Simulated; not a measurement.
# O_i in Al₂O₃: formation energy and charge states

An O interstitial, placed in a void with 8 neighbours (O_i) in Al₂O₃ (R3̄c), in a supercell of 80 atoms, by PBEsol. Zero on the horizontal axis is the valence edge.

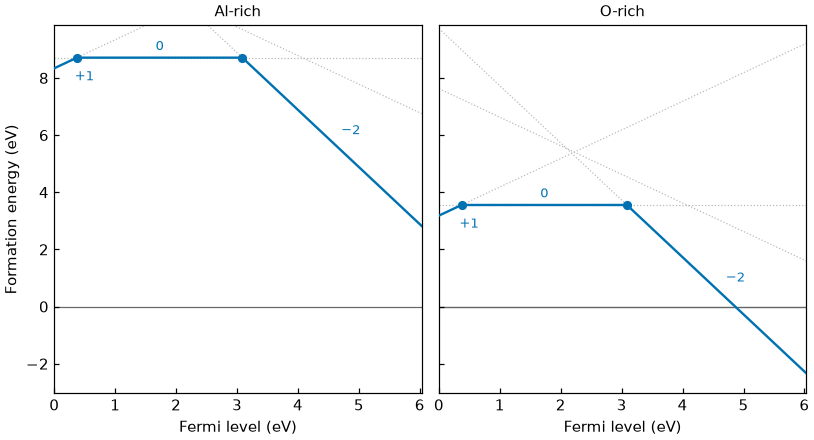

From the valence edge to the conduction edge the lowest charge state goes +1 → 0 → −2. The transition levels are ε(+1/0) = 0.37 eV and ε(0/−2) = 3.09 eV, counted from the valence edge. −1 is never the lowest state: the defect goes from 0 straight to −2, which is called negative-U behaviour. Going from Al-rich to O-rich conditions lowers all formation energies by 5.16 eV and leaves the transition levels where they are. Dotted lines continue the other charge states. Under O-rich conditions the energy falls below zero for some positions of the Fermi level, where the crystal would take up the defect by itself. Compounds other than the host aren't considered in these limits. Charge states from +1 to −2 were run. Only this site was run; in some charge states another one may be lower. Charged states carry corrections for the periodic images and the potential's zero, of up to 0.38 eV. PBEsol gives a gap of 6.03 eV, probably less than the measured one, and it can misplace deep levels by an eV or more.

Unless a measurement is named, the values are calculated.

Measured cost of this study's runs, whether or not they are used above, all on 8 threads of Arm Neoverse V2, shared host:

| run | level | formula | atoms | charge | k-mesh | cutoff | runs | wall time |
| --- | --- | --- | --- | --- | --- | --- | --- | --- |
| relaxation of atoms | PBEsol | Al32O49 | 81 | -2 to 0 | 1×1×1 | 420 eV | 2 | 58 s to 2.1 min each |
| relaxation of atoms | PBEsol, spin-polarised | Al32O49 | 81 | -2 to +1 | 1×1×1 | 420 eV | 4 | 51 s to 2.6 min each |
| relaxation of atoms and bands | PBEsol | Al2O3 | 10 | 0 | 2×2×2 | 420 eV | 1 | 2 s |
| SCF, from a saved state | PBEsol | Al32O49 | 81 | -2 to 0 | 2×2×2 | 420 eV | 6 | 29 to 41 s each |
| SCF and fields at the nuclei, from a saved state | PBEsol, spin-polarised | Al32O49 | 81 | -2 to +1 | 2×2×2 | 420 eV | 4 | 79 to 94 s each |
| SCF and bands | PBEsol | Al2O3 | 10 | 0 | 4×4×4 | 420 eV | 1 | 1.9 s |
| place-levels (post-processing) | PBEsol | Al32O49 | 81 | 0 | – | – | 1 | 0.63 s |

Each time is that of one step. Some steps read the files of earlier runs, which need not all be listed here.
